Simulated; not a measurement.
# WS2: the band gap under zero-point and thermal motion

How does the gap of WS2 change when the atoms vibrate? The cell was relaxed beforehand at this level; its volume lies 2.3 % under that of the starting entry.

Method: DFT PBEsol, scalar-relativistic, plane waves, PAW; PAW set soft_1.

**1. The starting structure**

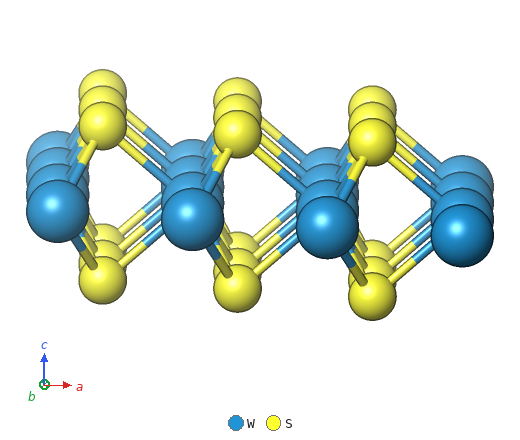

The cell as given, nearly edge on (tungsten blue, sulfur yellow). 3×3×1 cells are drawn. Bonds to atoms that aren't drawn are left out. Some periodic images of atoms are drawn too.

**2. Tight relaxation**

The runs that follow take small differences, which need a base closer to rest than an ordinary relaxation gives.

Contents of input.yaml:

```yaml
crystal:
  lattice:
    - [3.1459784793, 0.0, 0.0]
    - [-1.5729892396, 2.7244972828, 0.0]
    - [0.0, 0.0, 16.9543077619]
  atoms:
    - { symbol: W, position: [0.0, 0.0, 0.0] }
    - { symbol: S, position: [0.3333333333, 0.6666666667, 0.9075801297] }
    - { symbol: S, position: [0.3333333333, 0.6666666667, 0.0924198703] }
kpoints:
  mp_grid: { grid: [12, 12, 2] }
hamiltonian:
  xc: pbesol
  pseudopotentials: { kind: paw, paw: { folder: soft_1 }, xc_functional: pbe }
scf:
  occupations: { method: fixed }
output:
  forces: true
  stress: true
  eigenvalues: true
relax:
  adjacent_minimum: "off"
  f_tol: 0.001
  max_steps: 60
  cell: { stress_tol: 0.01 }
```

On the command line:

```bash
$ dft run input.yaml --threads 4 --pin off --max-ram 10240MiB --backend cpu --events-out ev --progress --plain --runs-dir out
```

Numbers of over 12 decimals in the logs are rounded to 6 here.

The log of the run:

```text
Engine: dft, aarch64-unknown-linux-gnu
Pseudopotentials: kind: paw
Pseudopotential: W, paw, valence charge 14, recommended cutoff 420 eV (normal), soft_1/W.paw
Pseudopotential: S, paw, valence charge 6, recommended cutoff 420 eV (normal), soft_1/S.paw
Functional definition: PBEsol
  exchange = pbesol_x
  correlation = pbesol_c
Crystal: 3 atoms, lattice volume = 145.319 Å³
Basis set: ecut = 420 eV, 2841 PW (Γ), exchange–correlation on 48×48×240 points (8 copies of the dense FFT grid, shifted against one another)
Bands: 17, of which v1, the nominal top of the filled ones, is band 13 counted from 1 (12 counted from 0)
Symmetry: 12 space group operations
Space group: P-6m2 (ITA 187), of the structure as read, at distance tolerance 5.3e-5 Å
k-points: 38 of 288 (time reversal used)
Non-local potential: W, projectors of the file, l = 0: 3, l = 1: 2, l = 2: 2, l = 3: 1
Non-local potential: S, projectors of the file, l = 0: 2, l = 1: 2, l = 2: 1
PAW form: soft (Blöchl's): semilocal exchange-correlation on the pseudo side does not see the compensation charge
PAW frozen core: W, regenerated for the run's functional, and the local potential with it (the file was generated under x = pbe(κ = 0.804, μ = 0.219515), c = pbe(β = 0.066725))
PAW frozen core: S, regenerated for the run's functional, and the local potential with it (the file was generated under x = pbe(κ = 0.804, μ = 0.219515), c = pbe(β = 0.066725))
PAW one-centre angular grid: W, 590 points (default); XC on 64 Gauss nodes
PAW one-centre angular grid: S, 110 points (default); XC on 64 Gauss nodes
Initial density: superposition of atomic densities (neutral atoms: chi_scale 0, normalization atom)
Initial wavefunctions: pseudopotential atomic-orbital guess
Functional: x = pbesol(κ = 0.804, μ = 0.123457), c = pbesol(β = 0.046)
SCF iter   1: F=—  HF=-12030.508910 eV  |F-HF|=—  |Δ(HF+E_count)|=         —  Δρ=2.74e-2  dr2=1.28e0  ethr=3.10e-3  ⟨swp⟩=5.4  Hψ=3782  notcnv=0  defer=49
preconditioner: auto → none  [insulator: Δε(μ)=1.870 eV  Ē_g=9.131 eV  n_scr=10 (ndim 8)  ℏωp=13.1 eV  f_vac=0.599  ε∞_Penn≈3.0]
SCF iter   2: F=—  HF=-12030.095175 eV  |F-HF|=—  |Δ(HF+E_count)|=   4.14e-1  Δρ=1.06e-2  dr2=8.86e-2  ethr=3.10e-3  ⟨swp⟩=3.5  Hψ=1797  notcnv=0  defer=68
SCF iter   3: F=—  HF=-12030.073505 eV  |F-HF|=—  |Δ(HF+E_count)|=   2.17e-2  Δρ=4.65e-3  dr2=1.52e-2  ethr=3.41e-4  ⟨swp⟩=2.2  Hψ=1004  notcnv=0  defer=76
SCF iter   4: F=—  HF=-12030.070314 eV  |F-HF|=—  |Δ(HF+E_count)|=   3.19e-3  Δρ=6.99e-4  dr2=1.88e-3  ethr=5.85e-5  ⟨swp⟩=2.5  Hψ=1044  notcnv=0  defer=76
SCF iter   5: F=—  HF=-12030.070190 eV  |F-HF|=—  |Δ(HF+E_count)|=   1.24e-4  Δρ=4.83e-4  dr2=1.09e-3  ethr=7.23e-6  ⟨swp⟩=3.1  Hψ=1109  notcnv=0  defer=76
SCF iter   6: F=—  HF=-12030.070050 eV  |F-HF|=—  |Δ(HF+E_count)|=   1.40e-4  Δρ=2.20e-4  dr2=1.97e-4  ethr=4.18e-6  ⟨swp⟩=1.5  Hψ=710  notcnv=0  defer=75
SCF iter   7: F=—  HF=-12030.070021 eV  |F-HF|=—  |Δ(HF+E_count)|=   2.97e-5  Δρ=4.92e-5  dr2=6.90e-6  ethr=7.58e-7  ⟨swp⟩=2.0  Hψ=853  notcnv=0  defer=68
SCF iter   8: F=—  HF=-12030.069983 eV  |F-HF|=—  |Δ(HF+E_count)|=   3.82e-5  Δρ=7.89e-6  dr2=1.78e-7  ethr=2.65e-8  ⟨swp⟩=2.8  Hψ=1064  notcnv=0  defer=58
SCF iter   9: F=-12030.069983 eV  HF=-12030.069983 eV  |F-HF|=1.25e-9  |Δ(HF+E_count)|=   5.91e-9  Δρ=1.21e-6  dr2=1.84e-9  ethr=3.85e-10  ⟨swp⟩=10.3  Hψ=4482  notcnv=0
SCF 1 converged in 9 iterations: F = -12030.069983 eV  dr2 = 1.84e-9
  greatest PAW one-centre occupation: 0.999 electrons in one spin orbital (limit 2), on the W atom at site 0 (counted from 0), in its partial waves of l = 0
relax step   1: F+E_penalty+E_count = -12030.06998258 eV  Δ(F+E_penalty+E_count) = +0.000e0 eV  max|allowed force component| = 1.960e-3 eV/Å  Δτ_max = 0.0000 Å  P = -0.007 GPa  Ω = 145.319 Å³  (9 SCF iters, dr2 threshold 1.00e-7 eV, accepted)
Crystal: 3 atoms, lattice volume = 145.301 Å³
Initial density: handed on by an earlier stage of this run
Initial wavefunctions: those handed on with the density
iter 1 solved again at ethr=1.32e-9 eV; its pass at ethr=3.10e-3 eV (dr2=3.43e-7 eV) is discarded
SCF iter   1: F=—  HF=-12030.069977 eV  |F-HF|=—  |Δ(HF+E_count)|=         —  Δρ=8.33e-6  dr2=4.33e-7  ethr=1.32e-9  ⟨swp⟩=3.1  Hψ=3500  notcnv=0
preconditioner: auto → none  [insulator: Δε(μ)=1.937 eV  Ē_g=8.855 eV  n_scr=10 (ndim 8)  ℏωp=13.1 eV  f_vac=0.609  ε∞_Penn≈3.2]
SCF iter   2: F=—  HF=-12030.069985 eV  |F-HF|=—  |Δ(HF+E_count)|=   8.62e-6  Δρ=1.58e-5  dr2=1.46e-6  ethr=1.32e-9  ⟨swp⟩=3.9  Hψ=1310  notcnv=0
SCF iter   3: F=—  HF=-12030.069985 eV  |F-HF|=—  |Δ(HF+E_count)|=   2.31e-7  Δρ=1.97e-6  dr2=8.82e-9  ethr=1.32e-9  ⟨swp⟩=2.2  Hψ=964  notcnv=0
SCF iter   4: F=—  HF=-12030.069985 eV  |F-HF|=—  |Δ(HF+E_count)|=   1.49e-9  Δρ=6.33e-7  dr2=3.55e-10  ethr=3.39e-11  ⟨swp⟩=2.6  Hψ=1053  notcnv=0
SCF iter   5: F=-12030.069985 eV  HF=-12030.069985 eV  |F-HF|=7.28e-12  |Δ(HF+E_count)|=  9.46e-11  Δρ=1.54e-7  dr2=1.49e-11  ethr=1.00e-12  ⟨swp⟩=8.0  Hψ=3795  notcnv=0
SCF 2 converged in 5 iterations: F = -12030.069985 eV  dr2 = 1.49e-11
relax step   2: F+E_penalty+E_count = -12030.06998499 eV  Δ(F+E_penalty+E_count) = -2.414e-6 eV  max|allowed force component| = 3.481e-4 eV/Å  Δτ_max = 0.0000 Å  P = +0.002 GPa  Ω = 145.301 Å³  energy of the carried Pulay correction = +2.084e-6 eV  (5 SCF iters, dr2 threshold 2.40e-10 eV, accepted)
Initial wavefunctions: pseudopotential atomic-orbital guess (no wavefunctions were taken with the density)
iter 1 solved again at ethr=8.39e-7 eV; its pass at ethr=3.10e-3 eV (dr2=2.18e-4 eV) is discarded
SCF iter   1: F=—  HF=-12030.070025 eV  |F-HF|=—  |Δ(HF+E_count)|=         —  Δρ=9.92e-7  dr2=2.00e-9  ethr=8.39e-7  ⟨swp⟩=3.8  Hψ=5871  notcnv=0  defer=76
eigensolver tolerance schedule: the retry pair's looser diagonalisation over-reported the residual by 108853.50 of it (diagonalisation noise at an unbounded share of the residual, at the tolerance the schedule requests for it); recorded, not acted on — ethr = c·dr2/N_el stays at c = 1.0e-1
SCF iter   2: F=—  HF=-12030.069981 eV  |F-HF|=—  |Δ(HF+E_count)|=   4.37e-5  Δρ=1.53e-6  dr2=1.23e-8  ethr=7.71e-12  ⟨swp⟩=5.2  Hψ=2292  notcnv=0  defer=76
SCF iter   3: F=—  HF=-12030.069981 eV  |F-HF|=—  |Δ(HF+E_count)|=   1.88e-9  Δρ=4.43e-7  dr2=3.39e-10  ethr=7.71e-12  ⟨swp⟩=2.2  Hψ=991  notcnv=0  defer=76
SCF iter   4: F=—  HF=-12030.069981 eV  |F-HF|=—  |Δ(HF+E_count)|=  4.73e-11  Δρ=3.19e-7  dr2=2.14e-10  ethr=1.30e-12  ⟨swp⟩=1.8  Hψ=809  notcnv=0  defer=76
SCF iter   5: F=—  HF=-12030.069981 eV  |F-HF|=—  |Δ(HF+E_count)|=  2.91e-11  Δρ=7.83e-8  dr2=1.26e-11  ethr=1.00e-12  ⟨swp⟩=2.3  Hψ=988  notcnv=0  defer=76
SCF iter   6: F=—  HF=-12030.069981 eV  |F-HF|=—  |Δ(HF+E_count)|=  1.82e-12  Δρ=3.02e-8  dr2=2.47e-12  ethr=1.00e-12  ⟨swp⟩=1.0  Hψ=646  notcnv=0  defer=76
SCF iter   7: F=-12030.069981 eV  HF=-12030.069981 eV  |F-HF|=2.00e-11  |Δ(HF+E_count)|=  1.82e-12  Δρ=1.84e-8  dr2=8.32e-13  ethr=1.00e-12  ⟨swp⟩=13.2  Hψ=4863  notcnv=0
SCF 3 converged in 7 iterations: F = -12030.069981 eV  dr2 = 8.32e-13
relax step   3: F+E_penalty+E_count = -12030.06998092 eV  Δ(F+E_penalty+E_count) = +4.071e-6 eV  max|allowed force component| = 3.483e-4 eV/Å  Δτ_max = 0.0000 Å  P = +0.002 GPa  Ω = 145.301 Å³  stress off target by 2.89e-3 GPa  SCF on the basis re-selected at this cell (its energy is not comparable with the rows above)  (7 SCF iters)
basis re-selected at this cell: Δ(F+E_penalty+E_count) = +4.071e-6 eV, ΔP = -0.000 GPa vs the last step (what re-selecting the basis moved, of the pressure what is left beyond the Pulay correction that the steps carried, after the strain that the cell walked since its last selection, with what the two solves' SCF thresholds leave and, on support functions, any second-order correction that the steps lacked; it is no m [...]
SCF converged after 7 iterations
Free energy (F): -12030.069981 eV
Harris-Foulkes:  -12030.069981 eV  (|F-HF|=2.00e-11)
Internal energy: -12030.069981 eV  (E = F + TS)
E sigma→0 (E₀):  -12030.069981 eV
Fermi energy:    0.366105 eV
--- Per-component energies (eV) ---
  E_band       = -464.504368
  E_kinetic    = 634.950220
  E_local      = -12598.799417  (includes V_loc(G=0)·N_el)
  E_nonlocal   = 46.826206
  E_hartree    = 6016.705901
  E_xc         = -442.735593
  E_vxc        = -397.339606  (∫ρ·V_xc dr)
  E_paw        = -9635.712791  (= ΣΔE_a)
  E_vpaw       = -183.553783  (= ΣTr[D̂ρ^β])
  E_aug_tail   = 0.000155  (compensation charges beyond the density's cutoff)
  E_ewald      = 3948.349582
  E_core_change = 0.345757  (= ΣΔE_core)
  E_smearing   = -0.000000  (= −TS)
  E_closure    = 0.000000  (closes the sum)
  Σ components = -12030.069981   (vs F -12030.069981, Δ=0.00e0)
--- Forces (eV/Å), atoms counted from 1 ---
  atom   1  W      0.00000000     0.00000000     0.00000000
  atom   2  S      0.00000000    -0.00000000    -0.00034828
  atom   3  S      0.00000000    -0.00000000     0.00034828
  max |Σ_I F_I| component: 7.40e-17 eV/Å
--- Stress (GPa, compression-positive) ---
        0.002885      -0.000000      -0.000000
       -0.000000       0.002885       0.000000
       -0.000000       0.000000       0.001183
  P = ⅓ Tr σ = 0.0023 GPa (0.023 kbar)
--- Band table (eV; the first three rows and the last of 38) ---
  k-point 0: bands = [... 9 lower, -1.8163, -1.2038, -1.2038, 0.2405, 3.3566, 3.3566, 3.5339, 3.5339]
  k-point 1: bands = [... 9 lower, -1.8163, -1.2038, -1.2038, 0.2405, 3.3567, 3.3567, 3.5340, 3.5340]
  k-point 2: bands = [... 9 lower, -2.2099, -1.3932, -1.0193, 0.1915, 3.2209, 3.2457, 3.4232, 3.5806]
  k-point 37: bands = [... 9 lower, -3.5328, -2.9426, -2.0343, 0.3661, 2.3034, 3.6712, 4.5334, 6.1357]
--- Relaxed structure (2 steps of the walk, 2 accepted, 1 SCFs on fresh bases) ---
  F+E_penalty+E_count = -12030.06998092 eV   max|allowed force component| = 3.483e-4 eV/Å   (the final SCF, on the basis selected at the relaxed cell)
  cell:  # Å, volume = 145.3012 Å³
    - [3.145775, -2.8865507326065493e-11, 0.0]
    - [-1.572887, 2.724321, 0.0]
    - [0.0, 0.0, 16.954437]
  atoms:
    - { symbol: W, position: [0.0, -2.8783559898885975e-17, 0] }
    - { symbol: S, position: [0.333333, 0.666667, 0.907583] }
    - { symbol: S, position: [0.333333, 0.666667, 0.092417] }
```

It took 7.6 s on 4 threads of Arm Neoverse V1, shared host; peak memory 0.45 GiB.

Little changed from the start: no atom moved by 0.005 Å and no cell edge by 0.1 %.

Numbers from this step:

- free energy: -12030.0700 eV
- pressure: 0.002318 GPa
- energy per atom: -4010.0233 eV
- volume per atom: 48.43 Å³/atom
- VBM k: 0.3333, 0.3333, -0.5
- CBM k: 0.3333, 0.3333, 0
- gap on the ground-state mesh: 1.937 eV
- direct gap on the ground-state mesh: 1.937 eV

**3. Curvature at the band edges**

Central differences along 13 directions give the curvature at each extremum. Two step lengths are used, which the caption names.

Contents of input.yaml:

```yaml
crystal:
  lattice:
    - [3.1457748409, 0.0, 0.0]
    - [-1.5728874204, 2.7243209268, 0.0]
    - [0.0, 0.0, 16.9544372557]
  atoms:
    - { symbol: W, position: [0.0, 0.0, 0.0] }
    - { symbol: S, position: [0.3333333333, 0.6666666667, 0.9075830683] }
    - { symbol: S, position: [0.3333333333, 0.6666666667, 0.0924169317] }
kpoints:
  mp_grid: { grid: [12, 12, 2] }
hamiltonian:
  xc: pbesol
  pseudopotentials: { kind: paw, paw: { folder: soft_1 }, xc_functional: pbe }
scf:
  occupations: { method: gaussian, width: 0.01 }
  n_extra_bands: 9
output:
  eigenvalues: true
  eigenstates:
    kpoints:
      - [0.333333333, 0.333333333, 0.0]
      - [0.337338658, 0.331330671, 0.0]
      - [0.333333333, 0.336802046, 0.0]
      - [0.333333333, 0.333333333, 0.02158706]
      - [0.336165526, 0.334369988, 0.0]
      - [0.336165526, 0.329464487, 0.0]
      - [0.336165526, 0.331917237, 0.015264356]
      - [0.336165526, 0.331917237, -0.015264356]
      [... 257 more points cut here ...]
checkpoint:
  read: start.run
  write: ck
  compress: false
  write_wavefunctions: false
  write_every: 100000
```

The log of the run:

```text
Warning: checkpoint.read: basis.xc_grid differs: saved 2, current 1 (points along each axis for each point of the dense box; where the key is left out runs that use forces, runs that use the stress, dielectric runs by a finite field, finite-displacement phonons, runs of phonons.displacement_patterns under a GGA or a meta-GGA, phonons by method: dfpt, dielectric runs by the response, runs on support functions, runs on [...]
[...]
Crystal: 3 atoms, lattice volume = 145.301 Å³
Basis set: ecut = 420 eV, 2841 PW (Γ)
Bands: 22, of which v1, the nominal top of the filled ones, is band 13 counted from 1 (12 counted from 0)
Symmetry: 12 space group operations
[...]
k-points: 38 of 288 (time reversal used)
[...]
SCF iter   3: F=-12030.069993 eV  HF=-12030.069993 eV  |F-HF|=3.09e-10  |Δ(HF+E_count)|=  6.06e-10  Δρ=4.93e-7  dr2=4.12e-10  ethr=5.92e-12  ⟨swp⟩=1.0  Hψ=2055  notcnv=0
SCF 1 converged in 3 iterations: F = -12030.069993 eV  dr2 = 4.12e-10
[...]
NSCF: frozen V_eff on 265 k-points
SCF converged after 3 iterations
Free energy (F): -12030.069993 eV
[...]
Internal energy: -12030.069993 eV  (E = F + TS)
E sigma→0 (E₀):  -12030.069993 eV
Fermi energy:    1.334763 eV
[...]
--- Band table (eV; the first three rows and the last of 38) ---
  k-point 0: bands = [... 9 lower, -1.8163, -1.2038, -1.2038, 0.2405, 3.3567, 3.3567, 3.5339, 3.5339, ... 5 higher]
  k-point 1: bands = [... 9 lower, -1.8163, -1.2038, -1.2038, 0.2405, 3.3567, 3.3567, 3.5340, 3.5340, ... 5 higher]
  k-point 2: bands = [... 9 lower, -2.2099, -1.3932, -1.0193, 0.1916, 3.2209, 3.2457, 3.4233, 3.5806, ... 5 higher]
  k-point 37: bands = [... 9 lower, -3.5328, -2.9426, -2.0343, 0.3661, 2.3034, 3.6712, 4.5335, 6.1358, ... 5 higher]
```

Elapsed: 23 s, on 4 threads; peak memory 0.71 GiB; 93 s of CPU time.

In the SCF lines HF is the Harris–Foulkes energy and dr2 the Hartree energy of the density residual, in eV; the loop may stop once dr2 is under the threshold and the program's other checks hold. Hψ counts applications of the Hamiltonian.

Numbers from this step:

| Property | Result |
| --- | --- |
| gap | 1.937 eV |
| least direct gap at the extrema | 1.937 eV |

Principal masses from central differences at 0.008 and 0.03 1/Å; none where several bands meet, where no mass tensor could be fitted or where the gap at the point is too small for a parabola; further search points (duplicates, points on the flank of a listed extremum, points without a mass tensor) are left out. Band extrema:

```tsv
band	point	k1	k2	k3	valleys in the zone	degeneracy	E - E_VBM (eV)	direct gap there (eV)	m1 (m_e)	m2 (m_e)	m3 (m_e)	DOS mass of one valley (m_e)	conductivity mass (m_e)	non-parabolicity (1/eV)
conduction	K	0.3333	0.3333	0	2	1	1.937	1.937	-	-	-	-	-	-
conduction	H	0.3333	0.3333	-0.5	2	1	1.937	1.937	-	-	-	-	-	-
valence	H	0.3333	0.3333	-0.5	2	1	0	1.937	-	-	-	-	-	-
valence	A	0	0	-0.5	1	1	-0.1256	3.116	-	-	-	-	-	-
```

Cartesian directions of the cell. Directional masses, by row:

```tsv
band	point	branch from the edge	offset from the edge (eV)	m along 100 (m_e)	m along 010 (m_e)	m along 001 (m_e)	m along 110 (m_e)	m along 101 (m_e)	m along 011 (m_e)	m along 111 (m_e)
conduction	K	1	0	0.298	0.298	-	0.298	0.593	0.594	0.446
conduction	H	1	0	0.298	0.298	-	0.299	0.597	0.597	0.448
valence	H	1	0	0.401	0.401	-	0.401	0.808	0.808	0.602
valence	A	1	0	3.58	3.59	-	3.59	7.07	7.1	5.34
```

The band alignment (eV, zero at the valence-band maximum):

```tsv
	energy (eV)
conduction K	1.94
conduction H	1.94
conduction Γ-K 0.50	2.02
valence H	0.00
valence A	-0.13
```

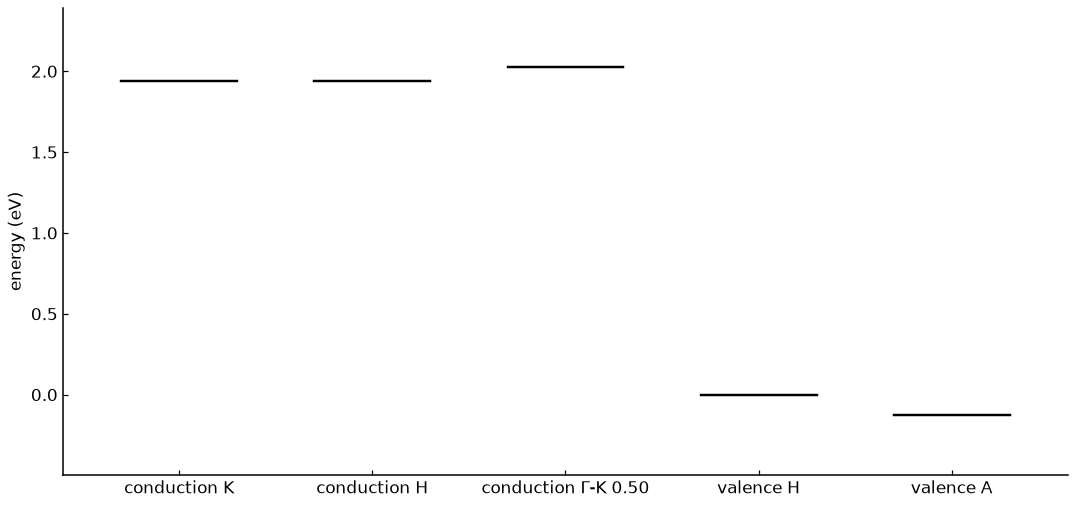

Band alignment.

The refined gap is 1.937 eV, within a few meV of the value on the ground-state mesh. Spin–orbit coupling is left out, and with these heavy atoms it can move the edges and change the masses.

(Continued in part 2 of 4.)

[Launcher and loader lines and one remark on files are left out of these logs.]

[Logs are printed without paths, hosts, clocks, repeated set-up lines and the standing remarks that a program may print on its own settings, such as how far it seeks lower states.]

[Hosts, paths, dates, database ids (printed as entryN), source tags and the programs' standing remarks are cut or masked in the printed files.]
